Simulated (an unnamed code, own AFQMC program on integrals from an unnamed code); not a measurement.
# AlSiGe (doublet): quantum Monte Carlo beside coupled cluster at angle Ge1–Al2–Si3 = 180.0°, cc-pVDZ, part 2 of 2

unnamed code, Gaussian basis, and an in-house AFQMC program on its integrals; all values are calculated; cc-pVDZ, frozen cores. Earlier steps stand in the parts before.

## Step 12: CCSD(T) on UHF

Input file in.yaml:

```yaml
crystal:
  periodic: [false, false, false]
  atoms:
    - {symbol: Ge, position_ang: [0.000000, 0.000000, 2.389300]}
    - {symbol: Al, position_ang: [0.000000, 0.000000, -0.020100]}
    - {symbol: Si, position_ang: [0.000000, 0.000000, -2.369200]}
basis:
  gaussian: {orbitals: cc-pVDZ}
magnetization: {spin_polarized: true, initial_magnetization: 1}
correlation: {method: ccsd_t, electrons: outside_noble_gas, hamiltonian_folder: ham}
```

Run with:

```console
dft run in.yaml --threads 1 --pin off --events-out ev --progress --plain --max-ram 1843MiB
```

The program printed, shortened:

```text
Functional definition: HF
  name "HF"
  cite "Fock, Z. Phys. 61, 126 (1930) doi:10.1007/BF01340294"
  parent pbe
[...]
696 factors; integrals over basis functions are off by at most 7.0e-4 eV
[...]
mean field -70915.54722371 eV, -2606.0982921871 hartree, gradient 2.1e-6 eV, S^2 2.774960; 30 other end points of the search recorded, 0 dependent functions left out
determinant -70915.54722371 eV, -2606.0982921871 hartree, with singles and doubles -70920.83057193 eV, -2606.2924516529 hartree
determinant -70915.53748692 eV, -2606.0979343664 hartree, with singles and doubles -70920.85022740 eV, -2606.2931739781 hartree
determinant -70915.33318914 eV, -2606.0904265618 hartree, with singles and doubles -70920.70923550 eV, -2606.2879926214 hartree
determinant -70915.33266415 eV, -2606.0904072687 hartree, with singles and doubles -70920.71678798 eV, -2606.2882701697 hartree
[...]
determinant -70914.23322781 eV, -2606.0500037283 hartree, with singles and doubles -70920.56736232 eV, -2606.2827788780 hartree
determinant -70914.22761928 eV, -2606.0497976185 hartree, with singles and doubles -70920.58898709 eV, -2606.2835735739 hartree
determinant -70913.62647113 eV, -2606.0277058318 hartree, with singles and doubles -70920.50911328 eV, -2606.2806382654 hartree
24 core orbitals not correlated: weight in the atoms' cores, before any rotation towards them, 1.000 or more for the frozen orbitals, at most 0.000 for the correlated occupied ones
reference -70913.62647113 eV, -2606.0277058318 hartree; 6, 5 occupied and 33, 34 virtual orbitals, 696 factors
second order -6.12904213 eV of doubles, -0.00000000 eV of singles
cycle   1  -6.25956308 eV  change   -7.8e-1 eV  update   1.4e-1
[...]
cycle  38  -6.88265462 eV  change    5.9e-6 eV  update   1.7e-6
perturbative correction -0.67224656 eV, -0.0247046055 hartree
WARN: these amplitudes may be one of several solutions (largest doubles amplitude 0.25, level shift 1.50 eV)
Total energy: -70921.18137232 eV, -2606.3053433293 hartree
```

Wall time 1.7 min (1 thread of Arm Neoverse V1, shared host); peak memory 0.32 GiB.

From the report: ⟨S²⟩ of the determinant 0.762 (pure doublet: 0.75); correlation -7.5549 eV; T1 0.069; largest double amplitude 0.25. The report flags that the cluster equations may have other roots.

This run also writes the integrals to the folder ham.

## Step 13: CCSDT(Q) on UHF

Changes to in.yaml since step 12:

```diff
@@ -9,2 +9,2 @@
 magnetization: {spin_polarized: true, initial_magnetization: 1}
-correlation: {method: ccsd_t, electrons: outside_noble_gas, hamiltonian_folder: ham}
+correlation: {method: ccsdt_q, electrons: outside_noble_gas}
```

The command is unchanged.

The program printed, shortened:

```text
Functional definition: HF
  name "HF"
  cite "Fock, Z. Phys. 61, 126 (1930) doi:10.1007/BF01340294"
  parent pbe
[...]
1191 factors; integrals over basis functions are off by at most 1.2e-7 eV
[...]
mean field -70915.54726048 eV, -2606.0982935383 hartree, gradient 3.8e-6 eV, S^2 2.774960; 33 other end points of the search recorded, 0 dependent functions left out
determinant -70915.54726048 eV, -2606.0982935383 hartree, with singles and doubles -70920.83061262 eV, -2606.2924531482 hartree
determinant -70915.53752458 eV, -2606.0979357504 hartree, with singles and doubles -70920.85026578 eV, -2606.2931753884 hartree
determinant -70915.33322564 eV, -2606.0904279030 hartree, with singles and doubles -70920.70927569 eV, -2606.2879940983 hartree
determinant -70915.33270077 eV, -2606.0904086143 hartree, with singles and doubles -70920.71682846 eV, -2606.2882716575 hartree
[...]
determinant -70914.23325347 eV, -2606.0500046714 hartree, with singles and doubles -70920.56743603 eV, -2606.2827815870 hartree
determinant -70914.22764680 eV, -2606.0497986300 hartree, with singles and doubles -70920.58907270 eV, -2606.2835767200 hartree
determinant -70913.62650546 eV, -2606.0277070931 hartree, with singles and doubles -70920.50917813 eV, -2606.2806406485 hartree
24 core orbitals not correlated: weight in the atoms' cores, before any rotation towards them, 1.000 or more for the frozen orbitals, at most 0.000 for the correlated occupied ones
reference -70913.62650546 eV, -2606.0277070931 hartree; 6, 5 occupied and 33, 34 virtual orbitals, 1191 factors
second order -6.12905997 eV of doubles, -0.00000000 eV of singles
cycle   1  -6.25957255 eV  change   -7.8e-1 eV  update   1.7e-1
[...]
cycle  40  -7.59204125 eV  change    1.9e-7 eV  update   6.2e-7
perturbative correction -0.15717923 eV, -0.0057762300 hartree
WARN: these amplitudes may be one of several solutions (largest doubles amplitude 0.37, level shift 1.50 eV)
Total energy: -70921.37572593 eV, -2606.3124856930 hartree
```

It took 3.8 min on 1 thread of Arm Neoverse V1, shared host; peak memory 0.52 GiB.

From the report: ⟨S²⟩ of the determinant 0.762 (pure doublet: 0.75); correlation -7.7492 eV; T1 0.050; largest double amplitude 0.37. The report flags that the cluster equations may have other roots.

## Step 14: Phaseless AFQMC, CISD trial on UHF

It reads the integrals that the CCSD(T) run on this determinant wrote.

Run with:

```console
afqmc ham --method phaseless --trial cisd --walkers 60 --populations 1 --least-time 40 --time-step 0.005 --steps-per-block 50 --equilibration-blocks 28 --max-blocks 300 --target-error 0.0004 --factor-cut 1e-05 --start spin_pure --seed 7095 --release-times 0.24,0.51,0.99,1.62,2.4 --release-step 0.03 --release-every 4 --taylor-order 6
```

The program printed:

```text
orbitals 39  electrons 6 5  factors 293 of 696
reference energy -2606.02770583 Eh
CCSD correlation -0.25293249 Eh in 36 cycles, weight of the determinant in the CISD state 0.6938
energy of the start -2606.280193 Eh
 block  time / (1/Eh)  mean weight  energy / Eh
     1     0.250  1.0004  -2606.274509
     2     0.500  0.9988  -2606.274773
     3     0.750  1.0007  -2606.277137
     4     1.000  1.0016  -2606.283221
     5     1.250  0.9987  -2606.287901
     6     1.500  0.9997  -2606.291205
     7     1.750  1.0004  -2606.297862
     8     2.000  0.9989  -2606.293533
     9     2.250  1.0008  -2606.296740
    10     2.500  0.9999  -2606.294816
    17     4.250  1.0004  -2606.301145
    25     6.250  0.9998  -2606.303263
    33     8.250  1.0006  -2606.303060
    41    10.250  0.9990  -2606.304357
    49    12.250  1.0009  -2606.302065
    57    14.250  0.9992  -2606.301092
    65    16.250  0.9995  -2606.304900
    73    18.250  0.9946  -2606.308773
    81    20.250  1.0016  -2606.316644
    89    22.250  1.0006  -2606.294651
    97    24.250  0.9992  -2606.310829
   105    26.250  1.0010  -2606.309344
   113    28.250  1.0008  -2606.301797
   121    30.250  0.9999  -2606.302360
   129    32.250  1.0015  -2606.316990
   137    34.250  1.0003  -2606.309267
   145    36.250  1.0020  -2606.295028
   153    38.250  1.0015  -2606.319525
   161    40.250  1.0005  -2606.325399
   169    42.250  0.9981  -2606.301179
   177    44.250  1.0011  -2606.327329
   185    46.250  1.0003  -2606.287104
   193    48.250  0.9940  -2606.307177
   201    50.250  1.0007  -2606.290444
   209    52.250  0.9986  -2606.290112
   217    54.250  0.9994  -2606.284802
   225    56.250  1.0004  -2606.280633
   233    58.250  1.0004  -2606.302150
   241    60.250  1.0019  -2606.313558
   249    62.250  0.9842  -2606.293134
   257    64.250  1.0008  -2606.294710
   265    66.250  1.0008  -2606.317799
   273    68.250  1.0006  -2606.282361
   281    70.250  1.0008  -2606.310249
   289    72.250  0.9995  -2606.303015
   297    74.250  1.0003  -2606.305715
   305    76.250  1.0009  -2606.298039
   313    78.250  0.9925  -2606.284728
   321    80.250  0.9984  -2606.298059
blocks merged  error / Eh  count
     1  0.000590  300
     2  0.000762  150
     4  0.000961  75
     8  0.001157  37
    16  0.001272  18
    32  0.001665  9
released: time / (1/Eh)  energy / Eh  error  mean overlap
  0.24  -2606.302783  0.001417  1.0083
  0.51  -2606.304838  0.001209  0.9979
  0.99  -2606.306134  0.001201  0.9824
  1.62  -2606.307391  0.001886  0.9964
  2.40  -2606.311176  0.002542  0.9831
energy -2606.301733 +/- 0.001272 Eh
```

Energy -70921.0831 ± 0.0346 eV. The run doesn't count as converged. Caveats: constraint bias not in the error; error above the target; other roots. The error still grows with block length (0.0315 to 0.0453 eV), so the bar may be too small.

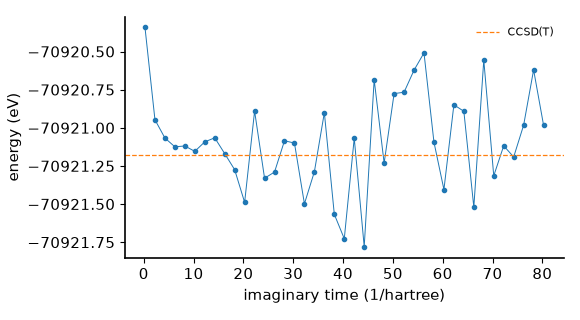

Block energies along the walk.

## Step 15: Phaseless AFQMC, single-determinant trial on UHF

It reads the integrals that the CCSD(T) run on this determinant wrote.

Run with:

```console
afqmc ham --method phaseless --trial hf --walkers 120 --populations 1 --least-time 40 --time-step 0.005 --steps-per-block 20 --equilibration-blocks 112 --max-blocks 600 --target-error 0.0012000000000000001 --factor-cut 1e-05 --start spin_pure --seed 6098 --taylor-order 6
```

The program printed:

```text
orbitals 39  electrons 6 5  factors 293 of 696
reference energy -2606.02770583 Eh
CCSD correlation -0.25293249 Eh in 36 cycles, weight of the determinant in the CISD state 0.6938
energy of the start -2606.027857 Eh
 block  time / (1/Eh)  mean weight  energy / Eh
     1     0.100  1.0011  -2606.053209
     2     0.200  1.0015  -2606.074167
     3     0.300  1.0004  -2606.094485
     4     0.400  1.0011  -2606.112440
     5     0.500  1.0011  -2606.130011
     6     0.600  1.0010  -2606.139400
     7     0.700  1.0002  -2606.148746
     8     0.800  1.0012  -2606.158593
     9     0.900  0.9994  -2606.170290
    10     1.000  1.0007  -2606.191218
    18     1.800  1.0001  -2606.248270
    35     3.500  1.0005  -2606.286019
    52     5.200  1.0008  -2606.291354
    69     6.900  0.9967  -2606.272840
    86     8.600  1.0010  -2606.300802
   103    10.300  0.9983  -2606.268277
   120    12.000  1.0001  -2606.261253
   137    13.700  1.0005  -2606.272829
   154    15.400  1.0014  -2606.274387
   171    17.100  1.0002  -2606.276780
   188    18.800  0.9997  -2606.281968
   205    20.500  1.0000  -2606.300506
   222    22.200  1.0013  -2606.332939
   239    23.900  0.9995  -2606.263186
   256    25.600  0.9998  -2606.292572
   273    27.300  1.0005  -2606.286345
   290    29.000  0.9993  -2606.294417
   307    30.700  0.9945  -2606.301525
   324    32.400  1.0007  -2606.285675
   341    34.100  0.9998  -2606.285990
   358    35.800  0.9987  -2606.295971
   375    37.500  0.9999  -2606.266183
   392    39.200  1.0006  -2606.281690
   409    40.900  1.0005  -2606.284509
   426    42.600  0.9973  -2606.269543
   443    44.300  1.0001  -2606.301436
   460    46.000  1.0004  -2606.261256
   477    47.700  1.0032  -2606.302092
   494    49.400  1.0005  -2606.260670
   511    51.100  0.9993  -2606.288305
   528    52.800  0.9997  -2606.339637
   545    54.500  1.0022  -2606.273481
   562    56.200  1.0007  -2606.264412
   579    57.900  0.9991  -2606.275589
   596    59.600  1.0020  -2606.274434
   613    61.300  1.0011  -2606.276468
   630    63.000  1.0001  -2606.275226
   647    64.700  0.9992  -2606.285345
   664    66.400  1.0001  -2606.328239
   681    68.100  0.9986  -2606.339070
   698    69.800  0.9973  -2606.321825
blocks merged  error / Eh  count
     1  0.001074  600
     2  0.001455  300
     4  0.001964  150
     8  0.002613  75
    16  0.003465  37
    32  0.004101  18
    64  0.004888  9
energy -2606.290748 +/- 0.004101 Eh
```

Energy -70920.7842 ± 0.1116 eV. The run doesn't count as converged. Caveats: constraint bias not in the error; error above the target; other roots.

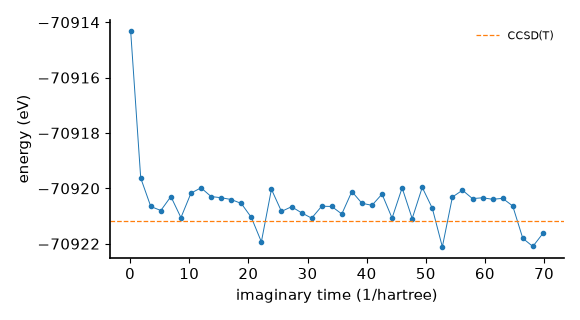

Block energies along the walk.

## Step 16: Free-projection AFQMC, CISD trial on UHF

It reads the integrals that the CCSD(T) run on this determinant wrote.

Run with:

```console
afqmc ham --method free --trial cisd --walkers 60 --time-step 0.03 --max-blocks 80 --target-error 0.0004 --factor-cut 1e-05 --seed 9643 --times 0,0.21,0.42,0.81,1.2,1.8,2.4,3 --taylor-order 8
```

The program printed:

```text
orbitals 39  electrons 6 5  factors 293 of 696
reference energy -2606.02770583 Eh
CCSD correlation -0.25293249 Eh in 36 cycles, weight of the determinant in the CISD state 0.6938
repeat  energy at the last time / Eh  error
    10  -2606.304313  0.003329
    20  -2606.306084  0.002438
    30  -2606.305743  0.001763
    40  -2606.305388  0.001639
    50  -2606.303966  0.001558
    60  -2606.305051  0.001466
    70  -2606.305475  0.001323
    80  -2606.305208  0.001181
time / (1/Eh)  energy / Eh  error  mean overlap
  0.00  -2606.280682  0.000374  1.4406
  0.21  -2606.286420  0.000408  1.4373
  0.42  -2606.290154  0.000436  1.4530
  0.81  -2606.294380  0.000526  1.4765
  1.20  -2606.298410  0.000682  1.4820
  1.80  -2606.302123  0.000698  1.4921
  2.40  -2606.304109  0.000837  1.5327
  3.00  -2606.305208  0.001181  1.5492
energy -2606.305208 +/- 0.001181 Eh
```

Energy -70921.1777 ± 0.0321 eV. The run doesn't count as converged. Caveats: remainder of the start not in the error; start not forgotten; error above the target; other roots.

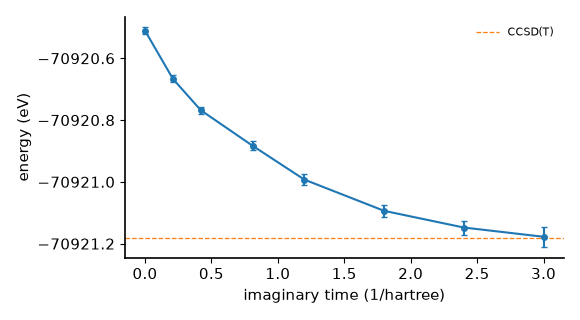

Energy against projection time, with error bars.

## Step 17: AFQMC on the ladder

On the ROHF determinant, counted from CCSDT(Q) (a yardstick, not exact):

| level | energy (eV) | from CCSDT(Q) (meV) | statistical error (meV) |
| --- | --- | --- | --- |
| HF | -70913.5834 | +7782.7 |  |
| MP2 | -70919.7727 | +1593.5 |  |
| CCSD | -70920.5017 | +864.5 |  |
| CCSD(T) | -70921.1811 | +185.0 |  |
| CCSDT(Q) | -70921.3662 | 0.0 |  |
| Phaseless AFQMC, CISD trial, step 0.005, 60 walkers | -70921.1905 | +175.7 | 32.1 |

The functionals' totals stand on their own zeros and serve differences with other points: PBE -70972.239 eV; r2SCAN -70986.511 eV; PBE0 -70974.754 eV; B3LYP -70990.510 eV; wB97M-V -70984.077 eV; B2PLYP -70970.107 eV.

## Step 18: Summary of results

This closing draws on all 2 parts.

```
                                         quantity              value
                    CCSD(T) on ROHF from CCSDT(Q)         +185.0 meV
Phaseless AFQMC, CISD trial on ROHF from CCSDT(Q)  +175.7 ± 32.1 meV
```

**Reading.** On ROHF the phaseless walk with the CISD trial lies +175.7 meV from CCSDT(Q), 5 times its error bar. Error bars are statistical and leave out the constraint, the time step and what remains of the start.
